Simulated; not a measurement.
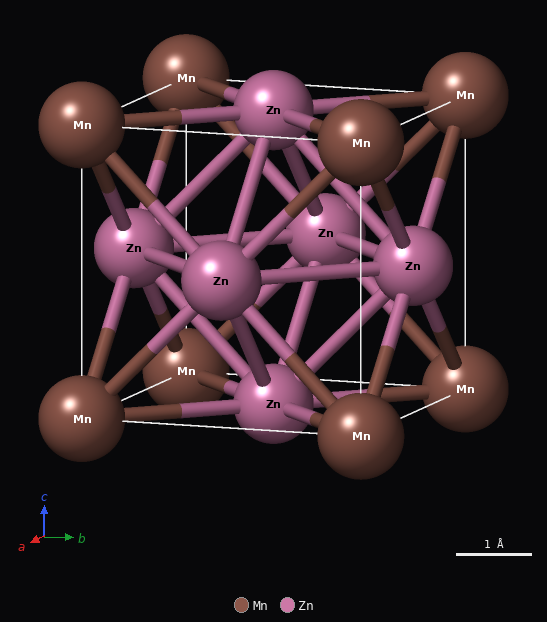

Figure 1. The structure as given in the input (ball-and-stick view of the cell of the calculation, seen slightly off an axis). Near neighbours in the crystal (not all of them lie inside the picture): Mn has 12 Zn at 2.82 Å; Zn has 4 Mn at 2.82 Å and 8 Zn at 2.82 Å.

Run report: MnZn₃, single-point calculation

System: MnZn₃ (Pm-3m, 4 atoms in the cell).
Method: DFT, PBEsol, all-electron LAPW, scalar-relativistic, no spin polarisation.

The structure derives from an entry of the Crystallography Open Database. Its volume is 1.10 times that of the source entry. It belongs to a series of runs on one base structure; here: volume scaled by 1.1, no spin polarisation, LAPW.

**Log**
```
settings of this run that can trade accuracy for cost: output.eigenvalues: false. Do not mix this run's numbers with those of runs without the same settings; the input reference describes each key
LAPW: plane waves up to 7.798 Å⁻¹, error target 1.0e-3 eV per atom; small_component_spin mean_spin; Mn in spheres of 1.409 Å, 15 of its electrons in bands, Dirac shells []; Zn in spheres of 1.409 Å, 20 of its electrons in bands, Dirac shells [] (how accurate: hamiltonian.pseudopotentials.lapw.basis_error, Limitations)
Engine: dft, aarch64-unknown-linux-gnu
Pseudopotentials: kind: all_electron
Pseudopotential: Mn, LAPW, valence charge 15, lapw/all_electron/scalar/gaussian/Mn, Koelling and Harmon's equation, gaussian nucleus
Pseudopotential: Zn, LAPW, valence charge 20, lapw/all_electron/scalar/gaussian/Zn, Koelling and Harmon's equation, gaussian nucleus
Functional definition: PBEsol
  exchange = pbesol_x
  correlation = pbesol_c
Crystal: 4 atoms, lattice volume = 63.264 Å³
Basis set: ecut = 231.67607371634674 eV, 485 PW (Γ), exchange–correlation at level 2
Bands: 45, of which v1, the nominal top of the filled ones, is band 38 counted from 1 (37 counted from 0)
Symmetry: 48 space group operations
Space group: Pm-3m (ITA 221), of the structure as read, at distance tolerance 4.0e-5 Å
k-points: 20 of 343
Non-local potential: Mn, projectors of the file, none
Non-local potential: Zn, projectors of the file, none
Initial density: superposition of atomic densities (chi_scale 0.1, normalization cell, long waves kept (reshape's long-wave potential 0.00 eV rms))
Initial wavefunctions: plane waves of lowest kinetic energy (no species holds an atomic orbital)
Functional: x = pbesol(κ = 0.804, μ = 0.12345679012345678), c = pbesol(β = 0.046)
iter 1 solved again at ethr=1.49e-2 eV; its pass at ethr=1.00e-1 eV (dr2=1.12e1 eV) is discarded
SCF iter   1: F=—  HF=-178004.351742 eV  |F-HF|=—  |Δ(HF+E_count)|=         —  Δρ=8.06e-2  dr2=1.12e1  ethr=1.49e-2  ⟨swp⟩=2.0  Hψ=5755  notcnv=0
preconditioner: auto → Resta (q_TF=auto, 2.807 Å⁻¹)  ε∞=14.6  [insulator: Δε(μ)=0.089 eV  Ē_g=8.298 eV  σ=0.030 eV  W_gap=0.61  n_scr=26 (ndim 8)  ℏωp=30.6 eV  f_vac=0.000  D(μ)=3.48/eV (n_scr^D=26)  ε∞_Penn≈14.6]
SCF iter   2: F=—  HF=-178030.538242 eV  |F-HF|=—  |Δ(HF+E_count)|=    2.62e1  Δρ=1.79e-1  dr2=4.75e1  ethr=1.49e-2  ⟨swp⟩=3.0  Hψ=2839  notcnv=0  recentre
iter 3 solved again at ethr=1.84e-4 eV; its pass at ethr=1.49e-2 eV (dr2=1.38e-1 eV) is discarded
SCF iter   3: F=—  HF=-178001.810486 eV  |F-HF|=—  |Δ(HF+E_count)|=    2.87e1  Δρ=1.57e-2  dr2=1.38e-1  ethr=1.84e-4  ⟨swp⟩=2.0  Hψ=4564  notcnv=0
SCF iter   4: F=—  HF=-178004.764511 eV  |F-HF|=—  |Δ(HF+E_count)|=         —  Δρ=8.30e-2  dr2=1.10e1  ethr=1.84e-4  ⟨swp⟩=3.0  Hψ=2953  notcnv=0
the basis was enlarged: its passes take 717.4 KiB over the memory plan, 2 of 2 planned eigensolver slots
SCF iter   5: F=—  HF=-178001.475217 eV  |F-HF|=—  |Δ(HF+E_count)|=    3.29e0  Δρ=5.87e-3  dr2=2.10e-2  ethr=1.84e-4  ⟨swp⟩=3.0  Hψ=2959  notcnv=0
SCF iter   6: F=—  HF=-178001.924908 eV  |F-HF|=—  |Δ(HF+E_count)|=   4.50e-1  Δρ=3.24e-2  dr2=1.63e0  ethr=2.80e-5  ⟨swp⟩=3.0  Hψ=2888  notcnv=0  recentre
SCF iter   7: F=—  HF=-178001.426530 eV  |F-HF|=—  |Δ(HF+E_count)|=   4.98e-1  Δρ=6.84e-4  dr2=2.21e-4  ethr=2.80e-5  ⟨swp⟩=3.0  Hψ=2858  notcnv=0
SCF iter   8: F=—  HF=-178001.429233 eV  |F-HF|=—  |Δ(HF+E_count)|=   2.70e-3  Δρ=2.35e-3  dr2=7.72e-3  ethr=2.95e-7  ⟨swp⟩=3.0  Hψ=2714  notcnv=0
SCF iter   9: F=—  HF=-178001.426254 eV  |F-HF|=—  |Δ(HF+E_count)|=   2.98e-3  Δρ=5.73e-4  dr2=4.22e-4  ethr=2.95e-7  ⟨swp⟩=3.0  Hψ=2729  notcnv=0
SCF iter  10: F=—  HF=-178001.426123 eV  |F-HF|=—  |Δ(HF+E_count)|=   1.31e-4  Δρ=9.92e-5  dr2=5.35e-6  ethr=2.95e-7  ⟨swp⟩=2.0  Hψ=2627  notcnv=0
SCF iter  11: F=—  HF=-178001.426123 eV  |F-HF|=—  |Δ(HF+E_count)|=   1.09e-8  Δρ=4.48e-5  dr2=2.86e-6  ethr=7.13e-9  ⟨swp⟩=2.0  Hψ=2626  notcnv=0
SCF iter  12: F=—  HF=-178001.426123 eV  |F-HF|=—  |Δ(HF+E_count)|=   3.09e-7  Δρ=2.38e-5  dr2=8.52e-7  ethr=3.81e-9  ⟨swp⟩=2.0  Hψ=2625  notcnv=0
SCF iter  13: F=-178001.426123 eV  HF=-178001.426123 eV  |F-HF|=7.44e-8  |Δ(HF+E_count)|=   1.49e-7  Δρ=4.86e-6  dr2=3.12e-8  ethr=1.14e-9  ⟨swp⟩=2.0  Hψ=2625  notcnv=0
SCF 1 converged in 13 iterations: F = -178001.426123 eV  dr2 = 3.12e-8
```

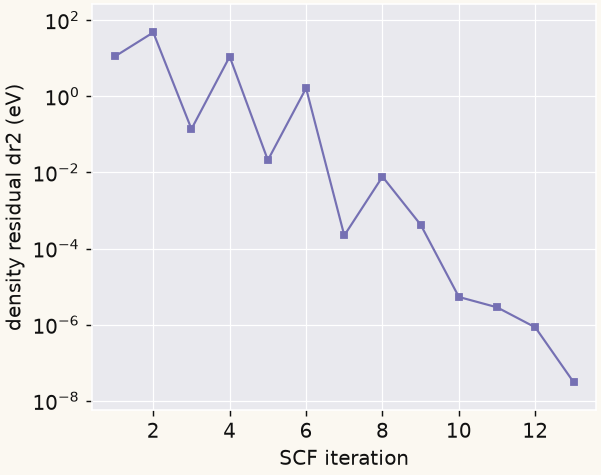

Figure 2. Convergence of the self-consistent field: density residual dr2 against the SCF iteration. The residual falls unevenly and jumps up by a factor of two or more 4 times on the way down.

```
SCF converged after 13 iterations
Free energy (F): -178001.426123 eV
Harris-Foulkes:  -178001.426123 eV  (|F-HF|=7.44e-8)
Internal energy: -178001.401347 eV  (E = F + TS)
E sigma→0 (E₀):  -178001.413735 eV
Entropy (-TS):   -0.024775 eV (-6.194 meV/atom)
Fermi energy:    12.734759 eV
--- Per-component energies (eV) ---
  E_band       = -1920.976761
  E_kinetic    = 181054.347880
  E_xc         = -7121.861898
  E_electrostatic = -351933.887330  (all electrons and nuclei)
  E_smearing   = -0.024775  (= −TS)
  E_closure    = 0.000000  (closes the sum)
  E_atoms      = -177987.957416  (free atoms, spherical and without spin; not in F)
  Σ components = -178001.426123   (vs F -178001.426123, Δ=0.00e0)
  Basis errors (estimates in eV, not in F): energy 2.3e-4 per atom: plane waves 1.9e-4 (9.6e-5 summed), levels above the bands 4.3e-90, relativity 5.1e-9, radial functions 3.9e-5, core shells 2.6e-10; eigenvalues (radial functions only) 3.4e-6; not estimated: angular momenta, meshes, grids; target (lapw.basis_error) 1.0e-3; muffin-tin radii Mn 1.409 Å, Zn 1.409 Å
--- Forces (eV/Å), atoms counted from 1 ---
  atom   1  Mn    -0.00000000    -0.00000000    -0.00000000
  atom   2  Zn     0.00000000    -0.00000000    -0.00000000
  atom   3  Zn     0.00000000    -0.00000000     0.00000000
  atom   4  Zn     0.00000000     0.00000000    -0.00000000
  max |Σ_I F_I| component: 6.71e-30 eV/Å
--- Stress (GPa, compression-positive) ---
      -19.886459       0.000000       0.000000
        0.000000     -19.886459       0.000000
        0.000000       0.000000     -19.886459
  P = ⅓ Tr σ = -19.8865 GPa (-198.865 kbar)
settings of this run that can trade accuracy for cost: output.eigenvalues: false. Do not mix this run's numbers with those of runs without the same settings; the input reference describes each key
```

This output came from the following input.

**Input file**
```yaml
crystal:
  lattice:
    - [3.9846012457, 0.0, 0.0]
    - [0.0, 3.9846012457, 0.0]
    - [0.0, 0.0, 3.9846012457]
  atoms:
    - { symbol: Mn, position: [0.0, 0.0, 0.0] }
    - { symbol: Zn, position: [0.0, 0.5, 0.5] }
    - { symbol: Zn, position: [0.5, 0.0, 0.5] }
    - { symbol: Zn, position: [0.5, 0.5, 0.0] }
kpoints:
  mp_grid: { grid: [7, 7, 7] }
scf:
  occupations: { method: fermi_dirac, width: 0.03 }
hamiltonian:
  xc: pbesol
  pseudopotentials: { kind: all_electron, lapw: { basis_error: 0.001 } }
output:
  forces: true
  stress: true
  eigenvalues: false
```

Command:
```bash
dft run input.yaml --threads 2 --pin off --max-ram 6144MiB --backend cpu --events-out ev --progress --plain --runs-dir out
```

**Key numbers**

| quantity | value |
| --- | --- |
| outcome | converged |
| space group (tolerance 0.01 Å) | Pm-3m (221) |
| electrons in bands (core shells apart) | 75 |
| free energy | −178001.4261 eV |
| Fermi energy | 12.735 eV |
| pressure | −19.89 GPa |
| largest force (length of the vector) | under 0.001 eV/Å |
| hardware | 2 threads of Arm Neoverse V2, 24 GiB of memory available, shared host |
| wall time | 11 s (CPU time 22 s) |
| peak memory | 0.37 GiB |

The run has no spin polarisation, so a magnetic state may lie lower. The cell is under a tension of 19.9 GPa at this level, so it is not at its equilibrium volume.
